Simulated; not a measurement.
# Counting the atoms in a cell of NaC

NaC (space group Immm, No. 71); a = 4.174 Å, b = 5.432 Å and c = 6.371 Å. The picture shows the structure after relaxing cell and atoms with PBE.

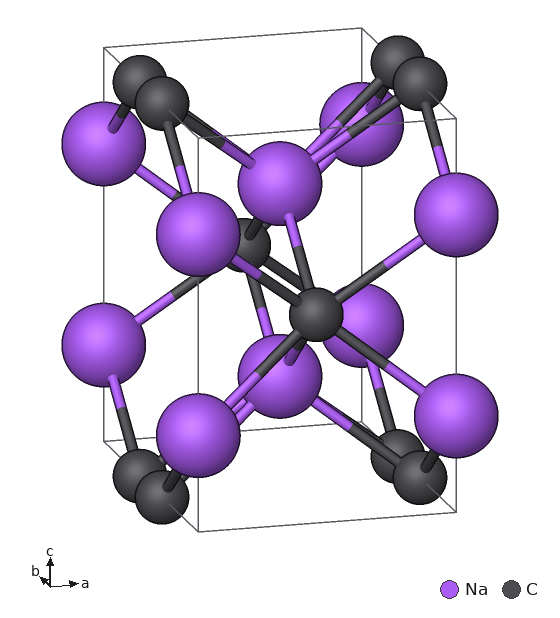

The picture shows more atoms than one cell owns: a corner is shared by eight cells, an edge by four and a face by two. That gives:

| element | place | drawn | share of each | atoms |
| --- | --- | --- | --- | --- |
| Na | on an edge | 8 | 1/4 | 2 |
| Na | inside | 2 | 1 | 2 |
| C | on an edge | 8 | 1/4 | 2 |
| C | inside | 2 | 1 | 2 |

So the cell holds 4 Na and 4 C, which is four formula units of NaC.

Its volume is 144.44 Å³ and the atoms in it weigh 140.00 u, so the density is 140.00 × 1.6605 / 144.44 = 1.61 g/cm³.

The run (cell relaxation, PBE, NaC, 4 atoms, k-mesh 8×8×8, cutoff 420 eV) took 8.7 s on 2 threads of Arm Neoverse V2, shared host.
